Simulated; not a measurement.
CH₂SSi₂: single-point calculation

- system: CH₂SSi₂
- method: RKS r2SCAN-D4/def2-TZVPP

The geometry comes from this level: PBE0-D4/def2-TZVP.

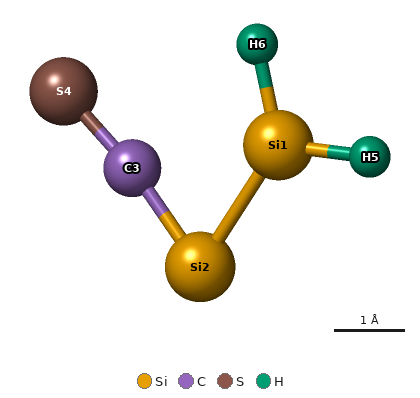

*The structure as given in the input (ball-and-stick view, seen at a tilt; atoms are numbered from 1 in the order of the input).*

Bond lengths as drawn: C–S 1.55 Å, C–Si 1.78 Å, H–Si 1.49 Å and Si–Si 2.20 Å.

The input:
```yaml
crystal:
  periodic: [false, false, false]
  atoms:
    - {symbol: Si, position_ang: [-0.630484, 0.751672, -0.213832]}
    - {symbol: Si, position_ang: [0.042646, -0.855489, -1.564055]}
    - {symbol: C, position_ang: [0.843447, -1.152939, -0.002961]}
    - {symbol: S, position_ang: [1.629674, -1.578045, 1.268530]}
    - {symbol: H, position_ang: [-1.579188, 1.801384, -0.695609]}
    - {symbol: H, position_ang: [-0.306095, 1.033416, 1.207929]}
basis:
  gaussian: {orbitals: def2-TZVPP}
hamiltonian: {xc: r2scan, dispersion: d4}
```

Launched with:
```bash
dft run in.yaml --threads 2 --pin off --events-out ev --progress --plain --max-ram 4352MiB
```

The program's output:
```
Functional definition: r2SCAN
  name "r2SCAN"
  cite "Furness, Kaplan, Ning, Perdew & Sun, J. Phys. Chem. Lett. 11, 8208 (2020) doi:10.1021/acs.jpclett.0c02405"
  cite "Furness, Kaplan, Ning, Perdew & Sun, J. Phys. Chem. Lett. 11, 9248 (2020) doi:10.1021/acs.jpclett.0c03077"
  parent r2scan
  parameter k0 = 0.174
  parameter k1 = 0.065
  parameter a1 = 4.9479
  exchange = r2scan_x(k0 = k0, k1 = k1, a1 = a1)
  correlation = r2scan_c
1158 factors; their error is unknown
mean field evaluation 1: about -27647.3910 eV, gradient 5.9e1 eV
mean field evaluation 2: about -27607.9185 eV, gradient 1.2e2 eV
mean field evaluation 4: about -27653.1239 eV, gradient 2.6e1 eV
mean field evaluation 8: about -27656.0372 eV, gradient 1.6e-1 eV
mean field evaluation 16: about -27655.9979 eV, gradient 5.9e-4 eV
mean field -27655.99792461 eV, -1016.3391778209 hartree, gradient 3.9e-5 eV, S^2 0.000000; 0 other end points of the search recorded, 0 dependent functions left out
reference -27655.99793565 eV, -1016.3391782266 hartree; 26, 26 occupied and 159, 159 virtual orbitals, 1158 factors
Total energy: -27656.04455240 eV, -1016.3408913605 hartree
```

Key numbers:

| quantity | value |
| --- | --- |
| outcome | converged |
| total energy | −27656.0446 eV |
| mean-field energy | −27655.9979 eV |
| dispersion energy | −0.0466 eV |
| SCF solution under orbital rotations | stable |
| hardware | 2 threads of Arm Neoverse N1, 23 GiB of memory available, shared host |
| wall time | 8.5 s (CPU time 15 s) |
| peak memory | 0.24 GiB |
